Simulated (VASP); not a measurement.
# How SCF threshold and smearing change a VASP run on LaSiGeOs2, part 3 of 5

Aim: find what the SCF threshold and smearing change for LaSiGeOs2, and what they cost. The atoms are off their equilibrium sites, so that forces can be compared too. The series runs use PBEsol, on a cell relaxed with PBE. The cell is invented: it takes the structure of a Materials Project entry for CeSiGePd2 (space group 107 there), with some of its atoms replaced by other elements, volume scaled by an estimate. It may not be a known or stable phase.

VASP 6.6.1, plane waves and PAW; the level of theory is named at each step.

Still holding for the runs below: This run has no spin polarisation. Its electron count is odd, so without a moment it is a metal by construction. The k-mesh is coarse for a metal.

So far. Step 5 (SCF threshold: EDIFF = 0.001): Against the run before the energy moves by -0.07 meV an atom and the pressure by -0.79 GPa, after 11 cycles in 59 s. Step 6 (SCF threshold: EDIFF = 1E-04): Against the run before the energy moves by -0.03 meV an atom while the pressure stays within 0.01 GPa, after 12 cycles in 67 s.

## Step 7: SCF threshold: EDIFF = 1E-05

Level of this step: PBEsol; plane waves and PAW (Os, La, Ge_d, Si); invented cell (VASP).

File INCAR:

```
SYSTEM = LaSiGeOs2
PREC = Accurate
ENCUT = 410
EDIFF = 1E-05
NELM = 100
ISMEAR = -1
SIGMA = 0.05
LREAL = .FALSE.
ALGO = Normal
GGA = PS
NBANDS = 28
LORBIT = 11
LWAVE = .FALSE.
LCHARG = .FALSE.
KPAR = 2
ISIF = 2
```

File POSCAR:

```
LaSiGeOs2
1.0
   -2.1344251828      2.1344251828      5.0878916464
    2.1344251828     -2.1344251828      5.0878916464
    2.1344251828      2.1344251828     -5.0878916464
Os La Ge Si
2 1 1 1
Direct
    0.7549910000      0.2515410000      0.4941250000
    0.2533760000      0.7544280000      0.5054830000
    0.0018320000      0.0089160000      0.0106990000
    0.6221120000      0.6268020000     -0.0019510000
    0.3476860000      0.3596940000     -0.0099280000
```

File KPOINTS:

```
Automatic mesh
0
Gamma
6 6 7
0 0 0
```

Potentials, in the order of the species: Os, La, Ge_d and Si (PBE family, release 64).

Started as:

```sh
mpirun -np 2 vasp_std
```

Log:

```text
[... set-up lines as in an earlier step ...]
 entering main loop
       N       E                     dE             d eps       ncg     rms          rms(c)
[... 11 cycles as in an earlier step ...]
DAV:  12    -0.433157785674E+02    0.40562E-04   -0.74448E-04 12440   0.173E-01    0.496E-02
DAV:  13    -0.433158095535E+02   -0.30986E-04   -0.15879E-04 13168   0.605E-02    0.255E-02
DAV:  14    -0.433158283337E+02   -0.18780E-04   -0.73819E-05  9936   0.455E-02    0.110E-02
DAV:  15    -0.433158308206E+02   -0.24869E-05   -0.97964E-06  6284   0.284E-02
   1 F= -.43315831E+02 E0= -.43304784E+02  d E =-.220933E-01
```

The job ended after 82 s (2 MPI ranks of Intel Xeon 6975P-C (Granite Rapids), shared host; peak memory 0.91 GiB).

OUTCAR, selected parts (step 7):

```text
  Total       -3.5527106     -2.4461999     -2.5265395      0.0453652      0.1952526      0.3419799
  in kB      -61.3918462    -42.2710280    -43.6593194      0.7839231      3.3740202      5.9095092
  external PRESSURE =     -49.1073979 kB  Pullay stress =       0.0000000 kB

 POSITION                                       TOTAL-FORCE (eV/Angst)
 -----------------------------------------------------------------------------------
     -0.01990      2.12925      2.60707         0.370719     -0.464722     -0.523155
      2.14837      0.00946      2.55575        -0.208057     -0.295956      0.041024
      0.03796      0.00772      0.00025        -0.168673     -0.143885     -0.031967
      2.14027      2.12025      1.27637        -0.145484      0.249868      0.385161
      2.13886      2.08760     -1.43831         0.151495      0.654695      0.128936
 -----------------------------------------------------------------------------------
    total drift:                               -0.000300      0.000199      0.000057

  FREE ENERGIE OF THE ION-ELECTRON SYSTEM (eV)
  ---------------------------------------------------
  free  energy   TOTEN  =       -43.3158308206 eV

  energy  without entropy=      -43.2937374774  energy(sigma->0) =      -43.30478415

[... 2 parts as in an earlier step ...]

[... 1 further part left out ...]
[key lines of the parts left out:]
E-fermi :   8.2865
```

Against the run before the energy moves by -0.01 meV an atom and the pressure by +0.05 GPa, after 15 cycles in 82 s.

## Step 8: SCF threshold: EDIFF = 1E-06

Edit INCAR of step 7 so:

```diff
@@ -3,3 +3,3 @@
 ENCUT = 410
-EDIFF = 1E-05
+EDIFF = 1E-06
 NELM = 100
```

POSCAR is that of step 7.

KPOINTS is that of step 7.

Started as:

```sh
mpirun -np 2 vasp_std
```

Log:

```text
[... set-up lines as in an earlier step ...]
 entering main loop
       N       E                     dE             d eps       ncg     rms          rms(c)
[... 12 cycles as in an earlier step ...]
DAV:  13    -0.433158096091E+02   -0.31042E-04   -0.15934E-04 13352   0.605E-02    0.255E-02
DAV:  14    -0.433158287902E+02   -0.19181E-04   -0.77821E-05 11920   0.450E-02    0.112E-02
DAV:  15    -0.433158321256E+02   -0.33353E-05   -0.17754E-05 13708   0.247E-02    0.804E-03
DAV:  16    -0.433158342850E+02   -0.21594E-05   -0.12346E-05  9648   0.157E-02    0.224E-03
DAV:  17    -0.433158343959E+02   -0.11089E-06   -0.19184E-06  8244   0.871E-03
   1 F= -.43315834E+02 E0= -.43304788E+02  d E =-.220937E-01
```

Wall time 95 s (2 MPI ranks); peak memory 0.92 GiB.

Parts of OUTCAR (step 8):

```text
  Total       -3.5503153     -2.4435159     -2.5233302      0.0452821      0.1951422      0.3420063
  in kB      -61.3504552    -42.2246470    -43.6038614      0.7824872      3.3721127      5.9099650
  external PRESSURE =     -49.0596545 kB  Pullay stress =       0.0000000 kB

 POSITION                                       TOTAL-FORCE (eV/Angst)
 -----------------------------------------------------------------------------------
     -0.01990      2.12925      2.60707         0.370577     -0.464556     -0.523422
      2.14837      0.00946      2.55575        -0.207994     -0.295962      0.040721
      0.03796      0.00772      0.00025        -0.168554     -0.143863     -0.031563
      2.14027      2.12025      1.27637        -0.145466      0.249785      0.385831
      2.13886      2.08760     -1.43831         0.151436      0.654596      0.128433
 -----------------------------------------------------------------------------------
    total drift:                               -0.000202      0.000288      0.000460

  FREE ENERGIE OF THE ION-ELECTRON SYSTEM (eV)
  ---------------------------------------------------
  free  energy   TOTEN  =       -43.3158343959 eV

  energy  without entropy=      -43.2937407065  energy(sigma->0) =      -43.30478755

[... 2 parts as in an earlier step ...]

[... 1 further part left out ...]
[key lines of the parts left out:]
E-fermi :   8.2865
```

Against the run before the energy stays within 0.01 meV an atom and the pressure within 0.01 GPa, after 17 cycles in 95 s.

## Step 9: SCF threshold: EDIFF = 1E-08

Edit INCAR of step 8 so:

```diff
@@ -3,3 +3,3 @@
 ENCUT = 410
-EDIFF = 1E-06
+EDIFF = 1E-08
 NELM = 100
```

POSCAR is that of step 8.

KPOINTS is that of step 8.

Started as:

```sh
mpirun -np 2 vasp_std
```

Log:

```text
[... set-up lines as in an earlier step ...]
 entering main loop
       N       E                     dE             d eps       ncg     rms          rms(c)
[... 14 cycles as in an earlier step ...]
DAV:  15    -0.433158321444E+02   -0.33542E-05   -0.17939E-05 14236   0.247E-02    0.809E-03
DAV:  16    -0.433158342876E+02   -0.21432E-05   -0.11756E-05 10064   0.152E-02    0.237E-03
DAV:  17    -0.433158344891E+02   -0.20149E-06   -0.29177E-06 14212   0.858E-03    0.169E-03
DAV:  18    -0.433158344793E+02    0.97798E-08   -0.50652E-07 10256   0.343E-03    0.902E-04
DAV:  19    -0.433158344838E+02   -0.44947E-08   -0.87238E-08 10984   0.194E-03
   1 F= -.43315834E+02 E0= -.43304788E+02  d E =-.220938E-01
```

Wall time 1.8 min (2 MPI ranks); peak memory 0.91 GiB; 3.5 min of CPU time.

OUTCAR, selected parts (step 9):

```text
  Total       -3.5498299     -2.4429829     -2.5231997      0.0452978      0.1951569      0.3420070
  in kB      -61.3420666    -42.2154377    -43.6016057      0.7827586      3.3723669      5.9099775
  external PRESSURE =     -49.0530367 kB  Pullay stress =       0.0000000 kB

 POSITION                                       TOTAL-FORCE (eV/Angst)
 -----------------------------------------------------------------------------------
     -0.01990      2.12925      2.60707         0.370604     -0.464588     -0.523416
      2.14837      0.00946      2.55575        -0.208013     -0.295958      0.040745
      0.03796      0.00772      0.00025        -0.168564     -0.143877     -0.031644
      2.14027      2.12025      1.27637        -0.145479      0.249801      0.385796
      2.13886      2.08760     -1.43831         0.151451      0.654622      0.128519
 -----------------------------------------------------------------------------------
    total drift:                               -0.000208      0.000276      0.000365

  FREE ENERGIE OF THE ION-ELECTRON SYSTEM (eV)
  ---------------------------------------------------
  free  energy   TOTEN  =       -43.3158344838 eV

  energy  without entropy=      -43.2937406398  energy(sigma->0) =      -43.30478756

[... 2 parts as in an earlier step ...]

[... 1 further part left out ...]
[key lines of the parts left out:]
E-fermi :   8.2865
```

Against the run before the energy stays within 0.01 meV an atom and the pressure within 0.01 GPa, after 19 cycles in 1.8 min.

## Step 10: The SCF threshold series as a table

This step: convergence of PBEsol results with the threshold; plane waves and PAW; invented cell (VASP 6.6.1).

Derived from the runs above.

Differences are taken from the run with EDIFF = 1E-08. Results of the series, by row:

```csv
setting,status,energy less the reference (meV/atom),pressure (GPa),largest force difference (meV/Å),SCF cycles,wall time (s)
EDIFF = 0.01,converged,0.1071,-4.173,14.77,10,53
EDIFF = 0.001,converged,0.03839,-4.961,18.01,11,59
EDIFF = 1E-04,converged,0.01137,-4.965,2.02,12,67
EDIFF = 1E-05,converged,6.82e-4,-4.911,0.635,15,82
EDIFF = 1E-06,converged,2.00e-6,-4.906,0.086,17,95
EDIFF = 1E-08,converged,0,-4.905,0,19,107
```

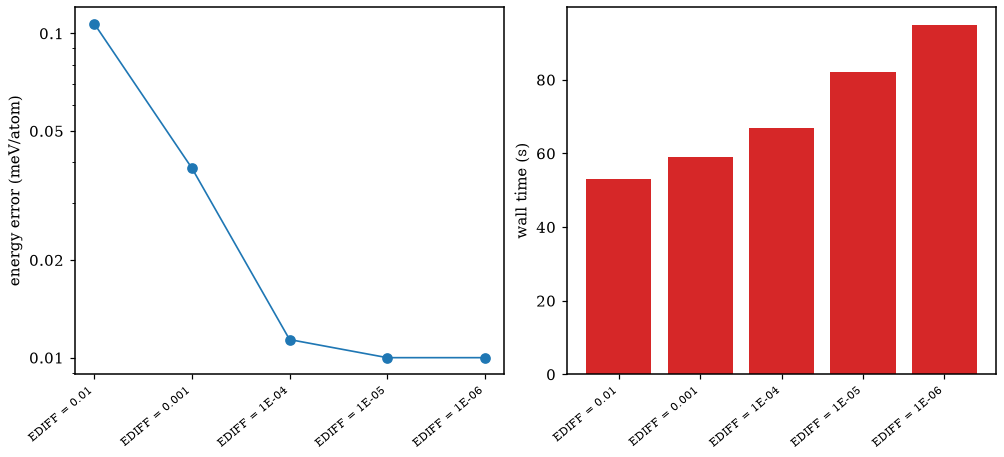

The energy error in size, against the reference run (errors under 0.01 are drawn at 0.01), and the wall time by setting.

## Step 11: Smearing: ISMEAR = 0, SIGMA = 0.01

This step: PBEsol; plane waves and PAW (Os, La, Ge_d, Si); invented cell (VASP 6.6.1).

Smearing steadies the sum over the Fermi surface at the price of an entropy term.

Edit INCAR of step 9 so:

```diff
@@ -3,6 +3,6 @@
 ENCUT = 410
-EDIFF = 1E-08
+EDIFF = 1E-06
 NELM = 100
-ISMEAR = -1
-SIGMA = 0.05
+ISMEAR = 0
+SIGMA = 0.01
 LREAL = .FALSE.
```

POSCAR is that of step 9.

KPOINTS is that of step 9.

Started as:

```sh
mpirun -np 2 vasp_std
```

Log:

```text
[... set-up lines as in an earlier step ...]
 entering main loop
       N       E                     dE             d eps       ncg     rms          rms(c)
DAV:   1     0.364729358216E+03    0.36473E+03   -0.16253E+04  7892   0.250E+03
DAV:   2     0.415487662146E+02   -0.32318E+03   -0.30582E+03  8064   0.543E+02
DAV:   3    -0.346923265740E+02   -0.76241E+02   -0.72586E+02  9220   0.197E+02
DAV:   4    -0.446152459169E+02   -0.99229E+01   -0.94488E+01 13016   0.666E+01
DAV:   5    -0.453085567063E+02   -0.69331E+00   -0.65758E+00 11296   0.140E+01    0.215E+01
DAV:   6    -0.440321075505E+02    0.12764E+01   -0.21085E+01 13544   0.210E+01    0.576E+00
DAV:   7    -0.434218510528E+02    0.61026E+00   -0.54454E+00 12828   0.137E+01    0.605E+00
DAV:   8    -0.433160490981E+02    0.10580E+00   -0.49520E-01 10904   0.424E+00    0.113E+00
DAV:   9    -0.433049412612E+02    0.11108E-01   -0.13203E-01 13956   0.249E+00    0.346E-01
DAV:  10    -0.433043101378E+02    0.63112E-03   -0.10832E-02 10368   0.656E-01    0.233E-01
DAV:  11    -0.433043523593E+02   -0.42221E-04   -0.43641E-03 13900   0.418E-01    0.118E-01
DAV:  12    -0.433042498763E+02    0.10248E-03   -0.10256E-03 12936   0.197E-01    0.514E-02
DAV:  13    -0.433042796874E+02   -0.29811E-04   -0.15821E-04 12612   0.638E-02    0.276E-02
DAV:  14    -0.433043004598E+02   -0.20772E-04   -0.88394E-05 12168   0.473E-02    0.112E-02
DAV:  15    -0.433043039736E+02   -0.35139E-05   -0.18533E-05 13924   0.246E-02    0.816E-03
DAV:  16    -0.433043061614E+02   -0.21878E-05   -0.11313E-05 10244   0.150E-02    0.279E-03
DAV:  17    -0.433043063198E+02   -0.15839E-06   -0.27255E-06  8832   0.931E-03
   1 F= -.43304306E+02 E0= -.43304205E+02  d E =-.201703E-03
```

The job ended after 1.7 min (2 MPI ranks; peak memory 0.91 GiB).

OUTCAR, selected parts (step 11):

```text
   NELECT =      45.0000    total number of electrons

 E-fermi :   8.2710

 k-point     1 :       0.0000    0.0000    0.0000
  band No.  band energies     occupation
    ...
     19       6.9964      2.00000
     20       7.6020      2.00000
     21       7.7837      2.00000
     22       7.8250      2.00000
     23       7.9192      2.00000
     24       8.5008      0.00000
     25      10.1595      0.00000
     26      10.2533      0.00000
     27      10.3041      0.00000
     28      10.9415      0.00000

  Total       -3.5221969     -2.4513891     -2.5653799      0.0393455      0.2243019      0.3524292
  in kB      -60.8645608    -42.3606981    -44.3304929      0.6799014      3.8760004      6.0900766
  external PRESSURE =     -49.1852506 kB  Pullay stress =       0.0000000 kB

 POSITION                                       TOTAL-FORCE (eV/Angst)
 -----------------------------------------------------------------------------------
     -0.01990      2.12925      2.60707         0.365332     -0.469749     -0.523402
      2.14837      0.00946      2.55575        -0.196249     -0.287772      0.047454
      0.03796      0.00772      0.00025        -0.168724     -0.146227     -0.028436
      2.14027      2.12025      1.27637        -0.150653      0.246082      0.392394
      2.13886      2.08760     -1.43831         0.150294      0.657666      0.111991
 -----------------------------------------------------------------------------------
    total drift:                               -0.000216      0.000301      0.000408

  FREE ENERGIE OF THE ION-ELECTRON SYSTEM (eV)
  ---------------------------------------------------
  free  energy   TOTEN  =       -43.3043063198 eV

  energy  without entropy=      -43.3041046164  energy(sigma->0) =      -43.30420547

[... 8 parts as in an earlier step ...]

[... 9 further parts left out ...]
```

Numbers from this step:

```yaml
electronic_steps: 17
free_energy_toten: -43.30 eV
fermi_energy: 8.271 eV
pressure: -4.919 GPa
```

The series starts at -8.6608 eV an atom and -4.92 GPa, after 17 cycles in 1.7 min. The entropy term T·S comes to 0.04 meV an atom in size.

## Step 12: Smearing: ISMEAR = 0, SIGMA = 0.05

Edit INCAR of step 11 so:

```diff
@@ -6,3 +6,3 @@
 ISMEAR = 0
-SIGMA = 0.01
+SIGMA = 0.05
 LREAL = .FALSE.
```

POSCAR is that of step 11.

KPOINTS is that of step 11.

Started as:

```sh
mpirun -np 2 vasp_std
```

Log:

```text
[... set-up lines as in an earlier step ...]
 entering main loop
       N       E                     dE             d eps       ncg     rms          rms(c)
DAV:   1     0.364728111775E+03    0.36473E+03   -0.16253E+04  7892   0.250E+03
DAV:   2     0.415448812854E+02   -0.32318E+03   -0.30583E+03  8064   0.543E+02
DAV:   3    -0.346937050591E+02   -0.76239E+02   -0.72579E+02  9220   0.197E+02
DAV:   4    -0.446168344530E+02   -0.99231E+01   -0.94365E+01 13016   0.666E+01
[...]
DAV:  15    -0.433062731319E+02   -0.34757E-05   -0.18527E-05 13940   0.247E-02    0.838E-03
DAV:  16    -0.433062754268E+02   -0.22949E-05   -0.13871E-05  9844   0.168E-02    0.222E-03
DAV:  17    -0.433062755331E+02   -0.10628E-06   -0.20355E-06  8392   0.890E-03
   1 F= -.43306276E+02 E0= -.43304397E+02  d E =-.375709E-02
```

It took 1.8 min on 2 MPI ranks; peak memory 0.91 GiB.

From OUTCAR (step 12):

```text
  Total       -3.5396542     -2.4509550     -2.5461171      0.0422786      0.2060432      0.3460274
  in kB      -61.1662288    -42.3531968    -43.9976253      0.7305869      3.5604845      5.9794520
  external PRESSURE =     -49.1723503 kB  Pullay stress =       0.0000000 kB

 POSITION                                       TOTAL-FORCE (eV/Angst)
 -----------------------------------------------------------------------------------
     -0.01990      2.12925      2.60707         0.368316     -0.468127     -0.524942
      2.14837      0.00946      2.55575        -0.202555     -0.291283      0.045009
      0.03796      0.00772      0.00025        -0.168784     -0.145385     -0.030388
      2.14027      2.12025      1.27637        -0.148632      0.247295      0.388230
      2.13886      2.08760     -1.43831         0.151656      0.657500      0.122092
 -----------------------------------------------------------------------------------
    total drift:                               -0.000201      0.000295      0.000447

  FREE ENERGIE OF THE ION-ELECTRON SYSTEM (eV)
  ---------------------------------------------------
  free  energy   TOTEN  =       -43.3062755331 eV

  energy  without entropy=      -43.3025184398  energy(sigma->0) =      -43.30439699

[... 2 parts as in an earlier step ...]

[... 1 further part left out ...]
[key lines of the parts left out:]
E-fermi :   8.2775
```

Against the run before the energy at zero width moves by -0.04 meV an atom while the pressure stays within 0.01 GPa, after 17 cycles in 1.8 min. The entropy term T·S comes to 0.75 meV an atom in size.

## Step 13: Smearing: ISMEAR = 0, SIGMA = 0.1

Edit INCAR of step 12 so:

```diff
@@ -6,3 +6,3 @@
 ISMEAR = 0
-SIGMA = 0.05
+SIGMA = 0.1
 LREAL = .FALSE.
```

POSCAR is that of step 12.

KPOINTS is that of step 12.

Started as:

```sh
mpirun -np 2 vasp_std
```

Log:

```text
[... set-up lines as in an earlier step ...]
 entering main loop
       N       E                     dE             d eps       ncg     rms          rms(c)
DAV:   1     0.364724483728E+03    0.36472E+03   -0.16253E+04  7892   0.250E+03
DAV:   2     0.415349170877E+02   -0.32319E+03   -0.30584E+03  8064   0.543E+02
DAV:   3    -0.346981369568E+02   -0.76233E+02   -0.72580E+02  9220   0.197E+02
DAV:   4    -0.446225620236E+02   -0.99244E+01   -0.94286E+01 13016   0.666E+01
[...]
DAV:  15    -0.433115238653E+02   -0.34604E-05   -0.18004E-05 13708   0.245E-02    0.803E-03
DAV:  16    -0.433115260091E+02   -0.21438E-05   -0.12908E-05  9808   0.161E-02    0.212E-03
DAV:  17    -0.433115260970E+02   -0.87914E-07   -0.18005E-06  8044   0.868E-03
   1 F= -.43311526E+02 E0= -.43304799E+02  d E =-.134547E-01
```

The job ended after 1.9 min (2 MPI ranks; peak memory 0.91 GiB).

From OUTCAR (step 13):

```text
  Total       -3.5539156     -2.4491671     -2.5279053      0.0464407      0.1957681      0.3406600
  in kB      -61.4126695    -42.3223022    -43.6829202      0.8025081      3.3829289      5.8867011
  external PRESSURE =     -49.1392973 kB  Pullay stress =       0.0000000 kB

 POSITION                                       TOTAL-FORCE (eV/Angst)
 -----------------------------------------------------------------------------------
     -0.01990      2.12925      2.60707         0.370503     -0.465039     -0.523639
      2.14837      0.00946      2.55575        -0.207324     -0.295426      0.041702
      0.03796      0.00772      0.00025        -0.168824     -0.144177     -0.031213
      2.14027      2.12025      1.27637        -0.145723      0.249348      0.386683
      2.13886      2.08760     -1.43831         0.151367      0.655294      0.126467
 -----------------------------------------------------------------------------------
    total drift:                               -0.000199      0.000294      0.000454

  FREE ENERGIE OF THE ION-ELECTRON SYSTEM (eV)
  ---------------------------------------------------
  free  energy   TOTEN  =       -43.3115260970 eV

  energy  without entropy=      -43.2980713999  energy(sigma->0) =      -43.30479875

[... 2 parts as in an earlier step ...]

[... 1 further part left out ...]
[key lines of the parts left out:]
E-fermi :   8.2851
```

Against the run before the energy at zero width moves by -0.08 meV an atom while the pressure stays within 0.01 GPa, after 17 cycles in 1.9 min. The entropy term T·S comes to 2.69 meV an atom in size.

(Part 3 of 5 ends here.)

[Lines on the potential files, build, host, timing and source positions are cut from VASP's logs without a mark.]

[Logs are printed without paths, hosts, clocks, repeated set-up lines and the standing remarks that a program may print on its own settings, such as how far it seeks lower states.]

[Hosts, paths, dates, database ids (printed as entryN), source tags and the programs' standing remarks are cut or masked in the printed files.]

[A measured line is paired with the nearest computed mode of its activity, which favours agreement.]

[In band tables of VASP the shares of atoms and orbitals are scaled to a sum of 1 inside the atoms' spheres.]
